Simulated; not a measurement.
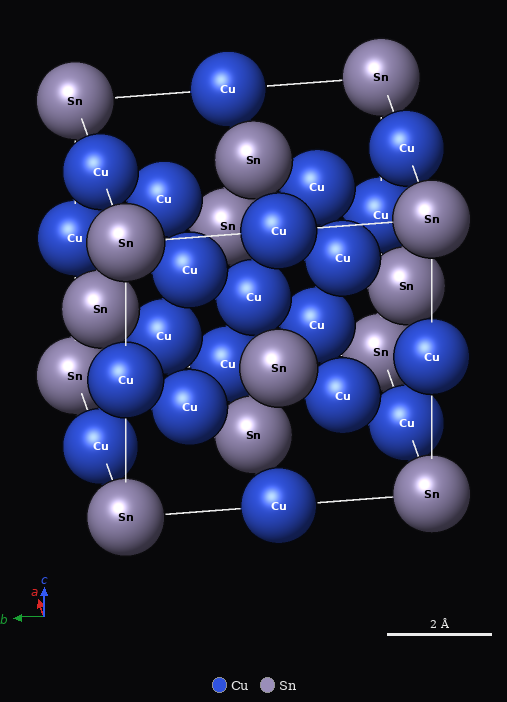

The starting structure (spheres-only view of the cell 4 times as large as that of the calculation, set on its symmetry axes, seen at an oblique angle).

Geometry relaxation, with input and output: Cu3Sn (part 1 of 2)

The run: geometry relaxation of Cu3Sn (4 atoms in the cell). Method and program: DFT, LDA, plane waves, PAW, spin-polarised.

The structure derives from a Materials Project entry. Some settings of this run were made unusual or wrong on purpose.

**Input**
```yaml
crystal:
  lattice:
    - [0.0, 2.9912056754, 2.9912056754]
    - [2.9912056754, 0.0, 2.9912056754]
    - [2.9912056754, 2.9912056754, 0.0]
  atoms:
    - { symbol: Cu, position: [0.5, 0.5, 0.5] }
    - { symbol: Cu, position: [0.75, 0.75, 0.75] }
    - { symbol: Cu, position: [0.25, 0.25, 0.25] }
    - { symbol: Sn, position: [0.0, 0.0, 0.0] }
basis:
  ecutwfc: 420
kpoints:
  mp_grid: { grid: [12, 12, 12] }
hamiltonian:
  xc: lda
scf:
  occupations: { method: gaussian, width: 0.1 }
  max_iter: 75
output:
  forces: true
  eigenvalues: true
  stress: true
relax:
  adjacent_minimum: "off"
  f_tol: 0.005
  max_steps: 80
  cell: { stress_tol: 0.05 }
magnetization:
  spin_polarized: true
  initial_magnetization: 15
```

Run on 1 thread of Arm Neoverse V1, 24 GiB of memory available, shared host.

Run as:
```bash
dft run input.yaml --threads 1 --pin off --max-ram 3072MiB --backend cpu --events-out ev --progress --plain --runs-dir out
```

**The program's output**
```
The last accepted step is kept in [file] (removed where the run ends without a failure and the disk answers)
Engine: dft, aarch64-unknown-linux-gnu
Pseudopotentials: kind: paw
Pseudopotential: Cu, paw, valence charge 19, recommended cutoff 420 eV (normal), Cu.paw
Pseudopotential: Sn, paw, valence charge 14, recommended cutoff 420 eV (normal), Sn.paw
Functional definition: SPW92
  exchange = slater_x
  correlation = pw_c
Crystal: 4 atoms, lattice volume = 53.526 Å³
Basis set: ecut = 420 eV, 1037 PW (Γ)
Bands: 52, of which v1, the nominal top of the filled ones, is band 36 counted from 1 (35 counted from 0)
Symmetry: 48 space group operations
Space group: Fm-3m (ITA 225), of the structure as read, at distance tolerance 3.8e-5 Å
Magnetic group: BNS 225.116 (UNI 1618), of the structure as read, at distance tolerance 3.8e-5 Å
k-points: 72 of 1728
Non-local potential: Cu, projectors of the file, l = 0: 3, l = 1: 2, l = 2: 3, l = 3: 1
Non-local potential: Sn, projectors of the file, l = 0: 2, l = 1: 2, l = 2: 2, l = 3: 2
PAW form: soft (Blöchl's): semilocal exchange-correlation on the pseudo side does not see the compensation charge
PAW frozen core: Cu, regenerated for the run's functional, and the local potential with it (the file was generated under x = pbe(κ = 0.804, μ = 0.2195149727645171), c = pbe(β = 0.06672455060314922))
PAW frozen core: Sn, regenerated for the run's functional, and the local potential with it (the file was generated under x = pbe(κ = 0.804, μ = 0.2195149727645171), c = pbe(β = 0.06672455060314922))
PAW one-centre angular grid: Cu, 590 points (default); XC on 64 Gauss nodes
PAW one-centre angular grid: Sn, 590 points (default); XC on 64 Gauss nodes
Initial density: superposition of atomic densities (chi_scale 0.1, normalization cell)
Starting moments: Σ|m| = 15 μB on 4 of 4 sites
Initial wavefunctions: pseudopotential atomic-orbital guess
Functional: x = slater, c = lda
SCF iter   1: F=—  HF=-25508.952490 eV  |F-HF|=—  |Δ(HF+E_count)|=         —  Δρ=3.96e-1 (↑3.96e-1 ↓3.26e-1)  dr2=1.67e2  dr2_m=9.49e0  M=15.000 μB ∫|m|=15.000 μB  β_m=1.00  ethr=3.10e-3  ⟨swp⟩=9.0  Hψ=31656  notcnv=0  defer=62
preconditioner: auto → Kerker (q_TF=auto, 2.860 Å⁻¹)  [metal: Δε(μ)=0.003 eV  Ē_g=16.829 eV  σ=0.100 eV  W_gap=0.02  n_scr=14 (ndim 8)  ℏωp=34.8 eV  f_vac=0.000  D(μ)=3.41/eV (n_scr^D=26)]
spin=Collinear: Kerker preconditioning applied to the charge; magnetization (m = ρ↑ − ρ↓) channel mixes plain (no charge-response kernel on spin).
SCF iter   2: F=—  HF=-25544.501295 eV  |F-HF|=—  |Δ(HF+E_count)|=         —  Δρ=5.07e-1 (↑2.50e-1 ↓5.07e-1)  dr2=2.06e1  dr2_m=6.85e1  M=0.743 μB ∫|m|=0.775 μB  β_m=0.30  ethr=3.10e-3  ⟨swp⟩=3.5  Hψ=20282  notcnv=0  defer=669
Mixer restart at iter 2: flushing history
SCF iter   3: F=—  HF=-25540.955180 eV  |F-HF|=—  |Δ(HF+E_count)|=    3.55e0  Δρ=2.54e-1 (↑2.52e-1 ↓2.54e-1)  dr2=2.63e-1  dr2_m=3.12e1  M=0.723 μB ∫|m|=0.917 μB  β_m=0.30  ethr=3.10e-3  ⟨swp⟩=3.2  Hψ=18508  notcnv=0  defer=782
SCF iter   4: F=—  HF=-25543.508140 eV  |F-HF|=—  |Δ(HF+E_count)|=    2.55e0  Δρ=1.95e-1 (↑1.81e-1 ↓1.95e-1)  dr2=1.40e-1  dr2_m=1.73e1  M=0.480 μB ∫|m|=0.669 μB  β_m=0.30  ethr=3.71e-4  ⟨swp⟩=2.5  Hψ=12160  notcnv=0  defer=918
SCF iter   5: F=—  HF=-25544.940666 eV  |F-HF|=—  |Δ(HF+E_count)|=    1.43e0  Δρ=1.43e-1 (↑1.35e-1 ↓1.43e-1)  dr2=4.81e-2  dr2_m=9.43e0  M=0.334 μB ∫|m|=0.501 μB  β_m=0.30  ethr=1.97e-4  ⟨swp⟩=2.2  Hψ=13005  notcnv=0  defer=946
SCF iter   6: F=—  HF=-25545.667875 eV  |F-HF|=—  |Δ(HF+E_count)|=   7.27e-1  Δρ=1.07e-1 (↑9.81e-2 ↓1.07e-1)  dr2=4.38e-2  dr2_m=5.16e0  M=0.221 μB ∫|m|=0.373 μB  β_m=0.30  ethr=6.78e-5  ⟨swp⟩=2.3  Hψ=11788  notcnv=0  defer=947
SCF iter   7: F=—  HF=-25546.016550 eV  |F-HF|=—  |Δ(HF+E_count)|=   3.49e-1  Δρ=7.69e-2 (↑7.36e-2 ↓7.69e-2)  dr2=1.12e-2  dr2_m=2.78e0  M=0.158 μB ∫|m|=0.288 μB  β_m=0.30  ethr=6.17e-5  ⟨swp⟩=2.1  Hψ=11246  notcnv=0  defer=947
Mixer restart at iter 7: flushing history
spin-set hold released at iteration 7 (site moments contracting): the magnetisation degrees of freedom join the quasi-Newton model from the next iteration; the mixer history was flushed
SCF iter   8: F=—  HF=-25546.209811 eV  |F-HF|=—  |Δ(HF+E_count)|=   1.93e-1  Δρ=5.56e-2 (↑5.56e-2 ↓5.47e-2)  dr2=2.39e-3  dr2_m=1.49e0  M=0.124 μB ∫|m|=0.226 μB  β_m=0.65  ethr=1.58e-5  ⟨swp⟩=1.5  Hψ=8923  notcnv=0  defer=947
SCF iter   9: F=—  HF=-25546.449414 eV  |F-HF|=—  |Δ(HF+E_count)|=   2.40e-1  Δρ=8.51e-3 (↑4.86e-3 ↓8.51e-3)  dr2=5.04e-2  dr2_m=1.68e-3  M=-0.001 μB ∫|m|=0.024 μB  β_m=0.49  ethr=3.37e-6  ⟨swp⟩=2.5  Hψ=13934  notcnv=0  defer=947
SCF iter  10: F=—  HF=-25546.430101 eV  |F-HF|=—  |Δ(HF+E_count)|=   1.93e-2  Δρ=2.11e-3 (↑2.11e-3 ↓5.25e-4)  dr2=1.45e-3  dr2_m=5.53e-4  M=-0.003 μB ∫|m|=0.019 μB  β_m=0.68  ethr=3.37e-6  ⟨swp⟩=2.2  Hψ=14218  notcnv=0  defer=952
SCF iter  11: F=—  HF=-25546.430307 eV  |F-HF|=—  |Δ(HF+E_count)|=   2.06e-4  Δρ=7.21e-4 (↑7.21e-4 ↓2.96e-4)  dr2=2.22e-4  dr2_m=6.86e-5  M=-0.002 μB ∫|m|=0.008 μB  β_m=0.84  ethr=2.05e-6  ⟨swp⟩=1.5  Hψ=8257  notcnv=0  defer=952
SCF iter  12: F=—  HF=-25546.430364 eV  |F-HF|=—  |Δ(HF+E_count)|=   5.68e-5  Δρ=2.18e-4 (↑1.96e-4 ↓2.18e-4)  dr2=4.82e-5  dr2_m=7.14e-7  M=-0.000 μB ∫|m|=0.001 μB  β_m=0.85  ethr=3.13e-7  ⟨swp⟩=2.0  Hψ=8713  notcnv=0  defer=952
SCF iter  13: F=—  HF=-25546.430370 eV  |F-HF|=—  |Δ(HF+E_count)|=   6.52e-6  Δρ=2.37e-4 (↑2.11e-4 ↓2.37e-4)  dr2=7.03e-5  dr2_m=2.06e-7  M=-0.000 μB ∫|m|=0.000 μB  β_m=0.70  ethr=6.79e-8  ⟨swp⟩=2.0  Hψ=11332  notcnv=0  defer=952
SCF iter  14: F=—  HF=-25546.430357 eV  |F-HF|=—  |Δ(HF+E_count)|=   1.32e-5  Δρ=6.45e-5 (↑4.53e-5 ↓6.45e-5)  dr2=4.88e-6  dr2_m=5.63e-8  M=-0.000 μB ∫|m|=0.000 μB  β_m=0.72  ethr=6.79e-8  ⟨swp⟩=2.0  Hψ=8025  notcnv=0  defer=952
SCF iter  15: F=—  HF=-25546.430356 eV  |F-HF|=—  |Δ(HF+E_count)|=   1.14e-6  Δρ=1.41e-5 (↑9.81e-6 ↓1.41e-5)  dr2=3.24e-7  dr2_m=5.92e-9  M=-0.000 μB ∫|m|=0.000 μB  β_m=0.83  ethr=6.87e-9  ⟨swp⟩=2.0  Hψ=8076  notcnv=0  defer=952
SCF iter  16: F=-25546.430356 eV  HF=-25546.430356 eV  |F-HF|=3.58e-8  |Δ(HF+E_count)|=   8.76e-8  Δρ=3.13e-6 (↑2.92e-6 ↓3.13e-6)  dr2=3.58e-8  dr2_m=5.84e-11  M=-0.000 μB ∫|m|=0.000 μB  ethr=1.41e-10  ⟨swp⟩=9.5  Hψ=29297  notcnv=0
WARN: the starting moments were not kept: the SCF closed with an absolute magnetisation of 4.4e-6 μB, where they sum to 15 μB in size (4 sites). That is at most 0.1 of that sum. Measured as dr2_m measures the in/out step, that magnetisation stands 5.6e-12 eV from none, at or under the dr2_threshold of 1.0e-7 eV: it is no larger than a step whose dr2_m would equal this threshold. The system may hold no moment; this SCF shows only that its start led to no more than that. To try another start: raise the starting moments (crystal.atoms[].spin, magnetization.per_species, magnetization.initial_magnetization, or on a non-collinear deck that types none of these the spinor_matrix: blocks that start its atoms; where the total moment is fixed, keep their sum and leave initial_magnetization as it is; typed ones take the place of any that the run laid by itself, positive ones on a crystal's lanthanoids without a Hubbard term where scf.initial_density.shell_occupations: [] is typed) or, if the notice of its spin-set hold's release reads "site moments contracting" or "site moments show no strong build", lengthen the hold (scf.mixing.spin_hold: { on: { confirm: 4 } }). Each may lead to a state that holds a moment. A second SCF, from the converged charge density, with the starting moments and any scf.initial_density.shell_occupations laid on it anew, would have followed, and was not run: the deck does not ask for one (magnetization.retry_lost_moments is false, the default). To let it run, set magnetization.retry_lost_moments: true and run the deck again, where that key's refused combinations let it; where memory then withholds it, that run's warning says so.
SCF 1 converged in 16 iterations: F = -25546.430356 eV  dr2 = 3.58e-8
  greatest PAW one-centre occupation: 1.000 electrons in one spin orbital (limit 2), on the Cu atom at site 0 (counted from 0), in its partial waves of l = 0
relax step   1: F+E_penalty+E_count = -25546.43035555 eV  Δ(F+E_penalty+E_count) = +0.000e0 eV  max|allowed force component| = 2.891e-18 eV/Å  Δτ_max = 0.0000 Å  P = -0.165 GPa  Ω = 53.526 Å³  (16 SCF iters, dr2 threshold 1.00e-7 eV, accepted)
Crystal: 4 atoms, lattice volume = 53.473 Å³
Initial density: handed on by an earlier stage of this run
Starting moments: Σ|m| = 15 μB on 4 of 4 sites; this step starts from the density that it was given
Initial wavefunctions: those handed on with the density
iter 1 solved again at ethr=5.56e-8 eV; its pass at ethr=3.10e-3 eV (dr2=3.95e-5 eV) is discarded
SCF iter   1: F=—  HF=-25546.430415 eV  |F-HF|=—  |Δ(HF+E_count)|=         —  Δρ=4.28e-4 (↑4.28e-4 ↓2.02e-4)  dr2=3.79e-5  dr2_m=4.21e-5  M=0.001 μB ∫|m|=0.001 μB  β_m=0.30  ethr=5.56e-8  ⟨swp⟩=2.2  Hψ=30091  notcnv=0
preconditioner: auto → Kerker (q_TF=auto, 2.860 Å⁻¹)  [metal: Δε(μ)=0.057 eV  Ē_g=18.844 eV  σ=0.100 eV  W_gap=0.31  n_scr=14 (ndim 8)  ℏωp=34.8 eV  f_vac=0.000  D(μ)=0.90/eV (n_scr^D=0)]
spin=Collinear: Kerker preconditioning applied to the charge; magnetization (m = ρ↑ − ρ↓) channel mixes plain (no charge-response kernel on spin).
SCF iter   2: F=—  HF=-25546.430418 eV  |F-HF|=—  |Δ(HF+E_count)|=   2.70e-6  Δρ=2.34e-4 (↑2.34e-4 ↓1.78e-4)  dr2=2.62e-6  dr2_m=2.05e-5  M=0.000 μB ∫|m|=0.001 μB  β_m=0.43  ethr=5.34e-8  ⟨swp⟩=2.1  Hψ=9089  notcnv=0
SCF iter   3: F=—  HF=-25546.430425 eV  |F-HF|=—  |Δ(HF+E_count)|=   6.91e-6  Δρ=1.30e-4 (↑1.30e-4 ↓5.66e-5)  dr2=4.56e-6  dr2_m=3.53e-6  M=0.000 μB ∫|m|=0.000 μB  β_m=0.45  ethr=3.69e-9  ⟨swp⟩=2.0  Hψ=12352  notcnv=0
SCF iter   4: F=—  HF=-25546.430425 eV  |F-HF|=—  |Δ(HF+E_count)|=   7.43e-7  Δρ=1.79e-5 (↑1.79e-5 ↓1.35e-5)  dr2=1.57e-7  dr2_m=1.20e-8  M=0.000 μB ∫|m|=0.000 μB  β_m=0.72  ethr=3.69e-9  ⟨swp⟩=2.0  Hψ=9977  notcnv=0
SCF iter   5: F=—  HF=-25546.430426 eV  |F-HF|=—  |Δ(HF+E_count)|=   2.99e-7  Δρ=2.19e-5 (↑2.18e-5 ↓2.19e-5)  dr2=6.11e-7  dr2_m=8.31e-10  M=0.000 μB ∫|m|=0.000 μB  β_m=0.72  ethr=9.64e-11  ⟨swp⟩=5.1  Hψ=28085  notcnv=0
iter 6 did not close the SCF: its close was put off for a magnetic moment that had not settled (scf_convergence_deferred on its scf_iter line)
SCF iter   6: F=-25546.430425 eV  HF=-25546.430425 eV  |F-HF|=1.19e-8  |Δ(HF+E_count)|=   1.38e-7  Δρ=3.40e-6 (↑2.60e-6 ↓3.40e-6)  dr2=1.29e-8  dr2_m=4.87e-10  M=0.000 μB ∫|m|=0.000 μB  β_m=0.70  ethr=9.64e-11  ⟨swp⟩=2.3  Hψ=24422  notcnv=0
SCF iter   7: F=-25546.430425 eV  HF=-25546.430425 eV  |F-HF|=4.66e-10  |Δ(HF+E_count)|=   5.42e-9  Δρ=5.13e-7 (↑3.92e-7 ↓5.13e-7)  dr2=2.39e-10  dr2_m=1.38e-11  M=0.000 μB ∫|m|=0.000 μB  ethr=1.81e-11  ⟨swp⟩=2.0  Hψ=20418  notcnv=0
the starting moments were not kept: the SCF closed with an absolute magnetisation of 3.1e-6 μB, where they sum to 15 μB in size (4 sites). That is at most 0.1 of that sum. Measured as dr2_m measures the in/out step, that magnetisation stands 2.5e-12 eV from none, at or under the dr2_threshold of 6.8e-8 eV: it is no larger than a step whose dr2_m would equal this threshold.
SCF 2 converged in 7 iterations: F = -25546.430425 eV  dr2 = 2.39e-10
relax step   2: F+E_penalty+E_count = -25546.43042545 eV  Δ(F+E_penalty+E_count) = -6.990e-5 eV  max|allowed force component| = 4.279e-17 eV/Å  Δτ_max = 0.0000 Å  P = -0.021 GPa  Ω = 53.473 Å³  energy of the carried Pulay correction = +3.866e-5 eV  (7 SCF iters, dr2 threshold 6.85e-8 eV, accepted)
Initial wavefunctions: pseudopotential atomic-orbital guess (no wavefunctions were taken with the density)
iter 1 solved again at ethr=4.93e-9 eV; its pass at ethr=3.10e-3 eV (dr2=3.50e-6 eV) is discarded
```

The run behind this (4 atoms in its input) took 83 s (wall time) on one thread of Arm Neoverse V1. The machine was shared, so the time is rough. The program was a development build.
